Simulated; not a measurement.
# V_C-V_C in C (Fd-3m): charge-transition levels and formation energies, part 2 of 2

Wanted: the transition levels of a complex in C (Fd-3m), from a cell of 128 host atoms with 2 C taken out.

Place-levels on PBEsol runs: charge-transition levels and formation energies with image-charge correction and potential alignment at the atomic sites; PAW set soft_1.

So far: The structure; The runs of each charge state.

## 3. place-levels, PBEsol

A charged cell interacts with its images and the background, and its potential has another zero than the host's. place-levels removes the first by a point-charge model, screened by the static dielectric constant since the ions have relaxed around the charge, and the second by comparing potentials at atoms far from the defect.

The host is a run of the defect-free crystal in the same cutoffs, grids and k-points, so that basis and sampling errors cancel in part in the differences. The host is run in a cell of 2 atoms on a matching mesh. Its band edges are searched through the zone by a band path, so the gap is smaller than, or equal to, that on the mesh. Chemical potentials are energies per atom of C (diamond), run with the same functional and cutoff. Carbon is taken as diamond, which semilocal functionals can put about 0.1 eV an atom over graphite.

The input, levels.point.yaml:

```yaml
host:
  run: host.point.run
states: [qm2.point.run, qm2_M2.point.run, qm1_M1.point.run, q0.point.run, q0_M2.point.run, qp1_M1.point.run, qp2.point.run, qp2_M2.point.run]
geometry_from:
  qm2.point.run: qm2.relax.run
  qm2_M2.point.run: qm2_M2.relax.run
  qm1_M1.point.run: qm1_M1.relax.run
  q0.point.run: q0.relax.run
  q0_M2.point.run: q0_M2.relax.run
  qp1_M1.point.run: qp1_M1.relax.run
  qp2.point.run: qp2.relax.run
  qp2_M2.point.run: qp2_M2.relax.run
  host.point.run: host.relax.run
chemical_potentials:
  C:
    energy: -246.668769
    dataset: "<sha256 of the dataset>"
epsilon: 5.87
static_epsilon: 5.87
vertical:
  - { from: qm2.point.run, to: qm2.point_neutral.run }
  - { from: qm2_M2.point.run, to: qm2_M2.point_neutral.run }
  - { from: qm1_M1.point.run, to: qm1_M1.point_neutral.run }
  - { from: qp1_M1.point.run, to: qp1_M1.point_neutral.run }
  - { from: qp2.point.run, to: qp2.point_neutral.run }
  - { from: qp2_M2.point.run, to: qp2_M2.point_neutral.run }
```

On the command line:

```sh
> dft place-levels levels.point.yaml -- --threads 4 --pin off --max-ram 15073MiB
```

Output:

```text
[... repeated set-up lines and file paths are left out, and long positions are rounded to six places ...]
(+2/+1) 0.000 eV above the valence edge (-0.273 eV without the band-filling correction), 4.020 eV under the conduction edge
(+1/0) 0.679 eV above the valence edge, 3.340 eV under the conduction edge
(0/-1) 1.831 eV above the valence edge, 2.189 eV under the conduction edge
(-1/-2) 2.983 eV above the valence edge, 1.037 eV under the conduction edge
formation energy of charge +2: +8.666 eV with the Fermi level at the valence edge
formation energy of charge +1: +8.666 eV with the Fermi level at the valence edge
formation energy of charge 0: +9.346 eV with the Fermi level at the valence edge
formation energy of charge -1: +11.177 eV with the Fermi level at the valence edge
formation energy of charge -2: +14.159 eV with the Fermi level at the valence edge
vertical -2 to 0: no energy, since no alignment is typed
  the change from vertical[0].from (qm2.point.run) to vertical[0].to (qm2.point_neutral.run): by its potential at epsilon 5.87 it stands at 0.406 0.531 0.532, with an rms radius of about 2.5 Å (1.5 1.4 1.4 Å across the planes of the cell's vectors); [...]
vertical -2 to 0: no energy, since no alignment is typed
  the change from vertical[1].from (qm2_M2.point.run) to vertical[1].to (qm2_M2.point_neutral.run): by its potential at epsilon 5.87 it stands at 0.406 0.531 0.531, with an rms radius of about 2.5 Å (1.6 1.4 1.4 Å across the planes of the cell's vectors); [...]
vertical -1 to 0: no energy, since no alignment is typed
  the change from vertical[2].from (qm1_M1.point.run) to vertical[2].to (qm1_M1.point_neutral.run): by its potential at epsilon 5.87 it stands at 0.362 0.539 0.539, with an rms radius of about 2.5 Å (1.6 1.4 1.4 Å across the planes of the cell's vectors); [...]
vertical +1 to 0: no energy, since no alignment is typed
  the change from vertical[3].from (qp1_M1.point.run) to vertical[3].to (qp1_M1.point_neutral.run): by its potential at epsilon 5.87 it stands at 0.406 0.532 0.532, with an rms radius of about 2.6 Å (1.6 1.5 1.5 Å across the planes of the cell's vectors); [...]
vertical +2 to 0: no energy, since no alignment is typed
  the change from vertical[4].from (qp2.point.run) to vertical[4].to (qp2.point_neutral.run): by its potential at epsilon 5.87 it stands at 0.406 0.531 0.531, with an rms radius of about 2.7 Å (1.6 1.5 1.5 Å across the planes of the cell's vectors); [...]
vertical +2 to 0: no energy, since no alignment is typed
  the change from vertical[5].from (qp2_M2.point.run) to vertical[5].to (qp2_M2.point_neutral.run): by its potential at epsilon 5.87 it stands at 0.407 0.531 0.531, with an rms radius of about 3.4 Å (2.0 1.9 1.9 Å across the planes of the cell's vectors); [...]
  edges by pbesol, gap 4.020 eV; the host is sampled to repeats of 20.10 Å
  the defect's cells are sampled to repeats of 20.10 Å, like sampling
  charge +2: -31098.3926 eV with its correction of +0.581 eV, at epsilon 5.87, aligned at sites: -0.5006 eV, mean over 42 atomic sites at or beyond 5.03 Å from the defect at [0.4063, 0.5313, 0.5313], with +0.000000 for the charge's moments and without [...]
  charge +1: -31085.1321 eV with its correction of -0.035 eV, at epsilon 5.87, aligned at sites: -0.4305 eV, mean over 42 atomic sites at or beyond 5.03 Å from the defect at [0.4063, 0.5313, 0.5313], with +0.000000 for the charge's moments and without [...]
  charge 0: +0.000 eV for its dipole among its images, +0.000 omitted
  states[4] (q0_M2.point.run): levels filled in part (TS 0.005 eV): its energy is of no whole electron's
  charge -1: -31055.5540 eV with its correction of +0.711 eV, at epsilon 5.87, aligned at sites: -0.3152 eV, mean over 42 atomic sites at or beyond 5.03 Å from the defect at [0.4063, 0.5313, 0.5313], with -0.000183 for the charge's moments and without [...]
  charge -2: -31039.0377 eV with its correction of +2.123 eV, at epsilon 5.87, aligned at sites: -0.2700 eV, mean over 42 atomic sites at or beyond 5.03 Å from the defect at [0.4063, 0.5313, 0.5313], with +0.000000 for the charge's moments and without [...]
  states[0] (qm2.point.run): levels filled in part (TS 0.001 eV): its energy is of no whole electron's
  charge +2: states[7] (qp2_M2.point.run) stands 0.960 eV higher, with a moment of 2.00 μB against 0.00
  states[7] (qp2_M2.point.run): levels filled in part (TS 0.001 eV): its energy is of no whole electron's
  charge 0: states[3] (q0.point.run) stands 0.138 eV higher, with a moment of 0.00 μB against 2.00
  states[3] (q0.point.run): levels filled in part (TS 0.007 eV): its energy is of no whole electron's
  charge -2: states[1] (qm2_M2.point.run) stands 0.117 eV higher, with a moment of 2.00 μB against 0.00
  states[1] (qm2_M2.point.run): levels filled in part (TS 0.002 eV): its energy is of no whole electron's
  of states[6] (qp2.point.run): it parts from the run at its places by a charge that spreads by about 1.6 Å along one vector (1.4 Å or more is wide), by its potential at epsilon 5.87, taken for that of held ions (one typed too small widens it), where the cell [...]
  of states[5] (qp1_M1.point.run): it parts from the run at its places by a charge that spreads by about 1.6 Å along one vector (1.4 Å or more is wide), by its potential at epsilon 5.87, taken for that of held ions (one typed too small widens it), where the [...]
  of states[2] (qm1_M1.point.run): it parts from the run at its places by a charge that spreads by about 1.6 Å along one vector (1.4 Å or more is wide), by its potential at epsilon 5.87, taken for that of held ions (one typed too small widens it), where the [...]
  of states[0] (qm2.point.run): it parts from the run at its places by a charge that spreads by about 1.5 Å along one vector (1.4 Å or more is wide), by its potential at epsilon 5.87, taken for that of held ions (one typed too small widens it), where the cell [...]
  of states[7] (qp2_M2.point.run): it parts from the run at its places by a charge that spreads by about 2 Å along one vector (1.4 Å or more is wide), by its potential at epsilon 5.87, taken for that of held ions (one typed too small widens it), where the [...]
  of states[1] (qm2_M2.point.run): it parts from the run at its places by a charge that spreads by about 1.6 Å along one vector (1.4 Å or more is wide), by its potential at epsilon 5.87, taken for that of held ions (one typed too small widens it), where the [...]
  vertical[0].from (qm2.point.run): levels filled in part (TS 0.001 eV): its energy is of no whole electron's
  of vertical[0].from (qm2.point.run): it parts from the run at its places by a charge that spreads by about 1.5 Å along one vector (1.4 Å or more is wide), by its potential at epsilon 5.87, taken for that of held ions (one typed too small widens it), where [...]
  vertical[0].to (qm2.point_neutral.run): levels filled in part (TS 0.011 eV): its energy is of no whole electron's
  vertical[1].from (qm2_M2.point.run): levels filled in part (TS 0.002 eV): its energy is of no whole electron's
  of vertical[1].from (qm2_M2.point.run): it parts from the run at its places by a charge that spreads by about 1.6 Å along one vector (1.4 Å or more is wide), by its potential at epsilon 5.87, taken for that of held ions (one typed too small widens it), [...]
  vertical[1].to (qm2_M2.point_neutral.run): levels filled in part (TS 0.011 eV): its energy is of no whole electron's
  of vertical[2].from (qm1_M1.point.run): its moments are held at its close (magnetization.spin_locking), by a field of 0.044 eV a Bohr magneton, and its energy and levels are of the state that this holds: a run that lets them go can end lower; [...]
  vertical[2].to (qm1_M1.point_neutral.run): levels filled in part (TS 0.009 eV): its energy is of no whole electron's
  of vertical[3].from (qp1_M1.point.run): it parts from the run at its places by a charge that spreads by about 1.6 Å along one vector (1.4 Å or more is wide), by its potential at epsilon 5.87, taken for that of held ions (one typed too small widens it), [...]
  vertical[3].to (qp1_M1.point_neutral.run): levels filled in part (TS 0.009 eV): its energy is of no whole electron's
  of vertical[4].from (qp2.point.run): it parts from the run at its places by a charge that spreads by about 1.6 Å along one vector (1.4 Å or more is wide), by its potential at epsilon 5.87, taken for that of held ions (one typed too small widens it), where [...]
  vertical[4].to (qp2.point_neutral.run): levels filled in part (TS 0.011 eV): its energy is of no whole electron's
  vertical[5].from (qp2_M2.point.run): levels filled in part (TS 0.001 eV): its energy is of no whole electron's
  of vertical[5].from (qp2_M2.point.run): its moments are held at its close (magnetization.spin_locking), by a field of 0.567 eV a Bohr magneton, and its energy and levels are of the state that this holds: a run that lets them go can end lower; [...]
  vertical[5].to (qp2_M2.point_neutral.run): levels filled in part (TS 0.009 eV): its energy is of no whole electron's
```

The job ended after 1.2 s (4 threads of Arm Neoverse V2, shared host).

Levels between the charges placed, in eV above the valence top:

```
        gap (eV)  (+2/+1)  (+1/0)  (0/−1)  (−1/−2)
PBEsol      4.02     0.00    0.68    1.83     2.98
```

Corrections by state:

```
charge  moment (μB)  image terms and alignment (eV)  band filling (eV)  ε used  over the lowest of its charge, as the program ranks them, band filling apart (eV)
    +2          0.0                           0.581             -0.273    5.87                                                                              0.000
    +1          1.0                          -0.035                  -    5.87                                                                              0.000
     0          2.0                           0.000                  -       -                                                                              0.000
    −1          1.0                           0.711                  -    5.87                                                                              0.000
    −2          0.0                           2.123                  -    5.87                                                                              0.000
    +2          2.0                           0.459                  -    5.87                                                                              0.960
     0          0.0                           0.000                  -       -                                                                              0.138
    −2          2.0                           2.114                  -    5.87                                                                              0.117
```

The charged structures listed were also run neutral, and place-levels reads from each pair, by the potential or the spins, how wide the charge is by which they differ; that can be the carrier of either run.

```
charge  rms radius (Å)  spread where it is widest against the cell (Å)  wide from (Å)  reading
    +2             2.7                                            1.64           1.42     wide
    +1             2.6                                            1.56           1.42     wide
    −1             2.5                                            1.55           1.42     wide
    −2             2.5                                            1.47           1.42     wide
```

The neutral runs of these pairs need not share the spin of the lowest neutral state, and very wide values only mean spread over the cell.

From the program's caveats on the states, each cut to its opening words:

- charge +2, +1 (1 μB), −1 (1 μB), −2 (2 μB): it parts from the run at its places by a charge that spreads by about 1.6 Å along one vector (1.4 Å or more is wide), by its potential at epsilon 5.87, taken [...]
- charge +2: a band-filling correction moves a carrier to the host's band edge, which changes its energy by -0.273 eV
- charge −1 (1 μB): its moments are held at its close (magnetization.spin_locking), by a field of 0.044 eV a Bohr magneton, and its energy and levels are of the state that this [...]
- charge −2: it parts from the run at its places by a charge that spreads by about 1.5 Å along one vector (1.4 Å or more is wide), by its potential at epsilon 5.87, taken [...]
- charge +2 (2 μB): it parts from the run at its places by a charge that spreads by about 2 Å along one vector (1.4 Å or more is wide), by its potential at epsilon 5.87, taken for [...]
- charge +2 (2 μB): its moments are held at its close (magnetization.spin_locking), by a field of 0.567 eV a Bohr magneton, and its energy and levels are of the state that this [...]

Chemical potentials of the elements' reference phases, run alike. Formation energy by charge state (elemental references; gap 4.02 eV):

```
charge  at valence top (eV)  at conduction bottom (eV)  correction included (eV)
    +2                 8.67                      16.71                      0.31
    +1                 8.67                      12.69                     -0.03
     0                 9.35                       9.35                      0.00
    −1                11.18                       7.16                      0.71
    −2                14.16                       6.12                      2.12
```

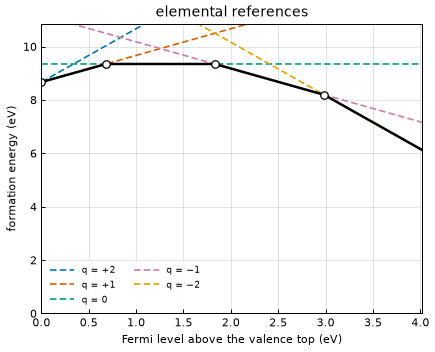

Formation energy against Fermi level; the thick line follows the lowest charge state and circles mark the transition levels.

The charge transition levels (eV, zero at the valence-band top of the host):

```
         conduction bottom  valence top
V_C-V_C               4.02         0.00
```

```
           level  energy (eV)
V_C-V_C  (+2/+1)         0.00
V_C-V_C   (+1/0)         0.68
V_C-V_C   (0/−1)         1.83
V_C-V_C  (−1/−2)         2.98
```

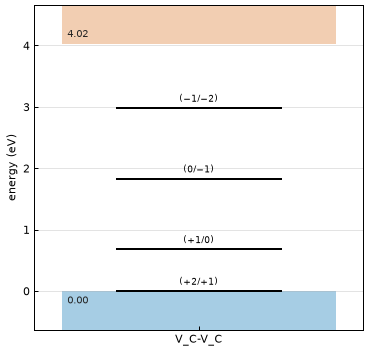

Charge transition levels. Shaded: valence and conduction bands.

## 4. Effect of the sampling

The relaxations' own energies give the levels at their sampling, for comparison.

The input, levels.relax_mesh.yaml:

```yaml
host:
  run: host.relax.run
states: [qm2.relax.run, qm2_M2.relax.run, qm1_M1.relax.run, q0.relax.run, q0_M2.relax.run, qp1_M1.relax.run, qp2.relax.run, qp2_M2.relax.run]
chemical_potentials:
  C:
    energy: -246.668769
    dataset: "<sha256 of the dataset>"
```

On the command line:

```sh
> dft place-levels levels.relax_mesh.yaml -- --threads 4 --pin off --max-ram 15073MiB
```

Output:

```text
(+2/+1) 0.027 eV beneath the valence edge (-0.254 eV without the band-filling correction), in the valence band
(+1/0) 0.703 eV above the valence edge, 3.307 eV under the conduction edge
(0/-1) 1.840 eV above the valence edge, 2.171 eV under the conduction edge
(-1/-2) 2.929 eV above the valence edge, 1.082 eV under the conduction edge
formation energy of charge +2: +7.859 eV with the Fermi level at the valence edge
formation energy of charge +1: +7.831 eV with the Fermi level at the valence edge
formation energy of charge 0: +8.534 eV with the Fermi level at the valence edge
formation energy of charge -1: +10.374 eV with the Fermi level at the valence edge
formation energy of charge -2: +13.303 eV with the Fermi level at the valence edge
  edges by pbesol, gap 4.011 eV; the host is sampled to repeats of 10.05 Å
[... the lines on each state left out ...]
```

Wall time 0.35 s (4 threads).

Levels between neighbouring charges, in eV above the valence top:

```
                        gap (eV)  (+2/+1)  (+1/0)  (0/−1)  (−1/−2)
one point at (¼, ¼, ¼)      4.01    -0.03    0.70    1.84     2.93
  a 2×2×2 shifted mesh      4.02     0.00    0.68    1.83     2.98
```

Going from one point at (¼, ¼, ¼) to a 2×2×2 shifted mesh moves the levels that carry no band-filling term by up to 0.05 eV and formation energies against the elements by up to 0.86 eV; band-filling terms, which differ between samplings, are in these energies.

## 5. Results

| Item | Value |
| --- | --- |
| gap of the host | 4.02 eV (PBEsol) |
| level (plus 2/plus 1) | 0.00 eV above the valence top (-0.27 eV above the valence top without the band-filling term) |
| level (plus 1/0) | 0.68 eV above the valence top |
| level (0/minus 1) | 1.83 eV above the valence top |
| level (minus 1/minus 2) | 2.98 eV above the valence top |
| lowest of the charges placed, just above the valence top (0.02 eV) | +1 |
| lowest of the charges placed, just below the conduction bottom (0.02 eV) | −2 |
| lowest formation energy at mid-gap of the charges run, elemental references | 9.17 eV |

Of the charges placed (−2, −1, 0, +1 and +2), the lowest changes at 0.68 eV (+1/0), 1.83 eV (0/−1) and 2.98 eV (−1/−2) above the valence top, in a gap of 4.02 eV. (−1/−2) lies nearer to a band edge than the share of the finite-size correction in it (1.41 eV), and that correction holds for a localised charge alone. Charges below −2 were not placed, so these runs say nothing of levels that involve them. States placed: +2 at 0 μB and 2 μB; +1 at 1 μB; 0 at 2 μB and 0 μB; −1 at 1 μB; −2 at 0 μB and 2 μB. Other spin states or structures, where not listed, weren't placed. The program finds carriers beyond a band edge of the host and adds a band-filling term at charge +2 (-0.27 eV); steps to such a charge show no bound level, and a defect level inside a band would be read the same way. Corrections reach 2.1 eV, so the cell is small for these charges and their levels are rough. Going from one point at (¼, ¼, ¼) to a 2×2×2 shifted mesh moves the levels that carry no band-filling term by up to 0.05 eV and formation energies against the elements by up to 0.86 eV; band-filling terms, which differ between samplings, are in these energies. Limits: PBEsol makes the gap too small and tends to spread out bound carriers; force components of up to 0.60 eV/Å remain in a run at the final settings.

Calculation against experiment:

```
                             quantity  measured           PBEsol
band gap (least gap of the host) (eV)       5.5  4.02 (-1.48 eV)
```

Measured values from arxiv:1902.02958 (2019).

Verdict: The band gap is off by -1.48 eV: a clear miss. Local and semilocal functionals usually give gaps below the measured ones. Zero-point and thermal motion shift the measured gap.

[Logs are printed without paths, hosts, clocks, repeated set-up lines and the standing remarks that a program may print on its own settings, such as how far it seeks lower states.]

[Hosts, paths, dates, database ids (printed as entryN), source tags and the programs' standing remarks are cut or masked in the printed files.]

[Where a table of states has a column of steps, it counts the stored structures, which are thinned; the runs took as many ionic steps or more.]

[A defect's name tells the site on which it was built; relaxed atoms can leave that site.]

[For some hosts the program warned that the k-mesh of the response run may be too coarse for force constants and the static dielectric constant; such warnings are not shown here.]
